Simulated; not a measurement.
# 1T-TiO₂ bilayer: projected density of states

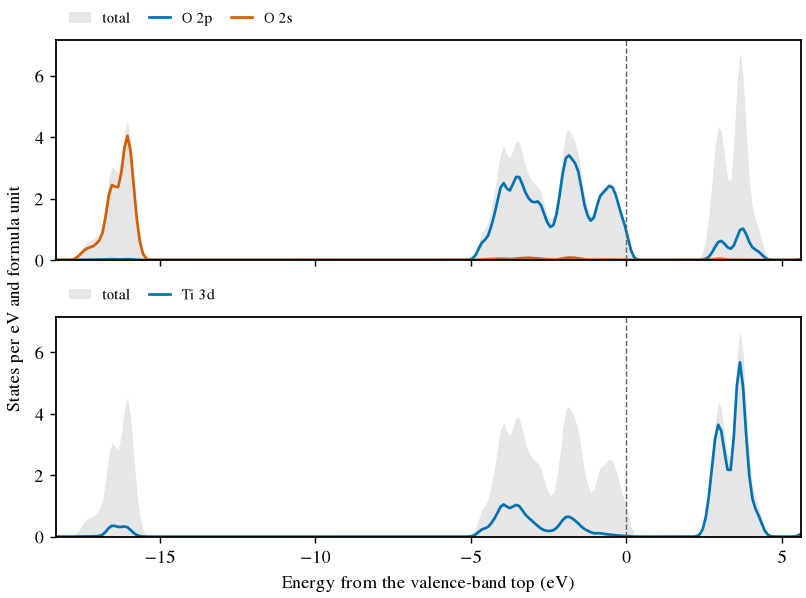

1T-TiO₂ bilayer; a = 2.995 Å in the plane. A PBEsol calculation by the program (a plane-wave cutoff of 420 eV and 12 × 12 × 1 k-points). The curves are smoothed (Gaussian, σ = 0.1 eV). Zero is the top of the valence band.

The uppermost 1 eV of the filled states is nearly all O 2p (95 %). A gap of 2.5 eV follows; the lowest empty states (up to 1.5 eV above the edge) are mainly Ti 3d (83 %) with O 2p (14 %). The filled states in the plot form two groups, 10.6 eV from each other: 12 electrons per formula unit between −4.9 and 0.0 eV (O 2p leads) and 4 electrons per formula unit between −17.7 and −15.5 eV (O 2s leads). The tallest filled peak in the plot stands near −16.0 eV and is mainly O 2s (89 %).

PBEsol as a rule gives too small a gap.

Run time: 6 s on 8 threads of Arm Neoverse N1, shared host (SCF, states at listed k-points, fields at the nuclei and DOS, PBEsol, TiO2, 6 atoms, k-mesh 12×12×1, cutoff 420 eV).
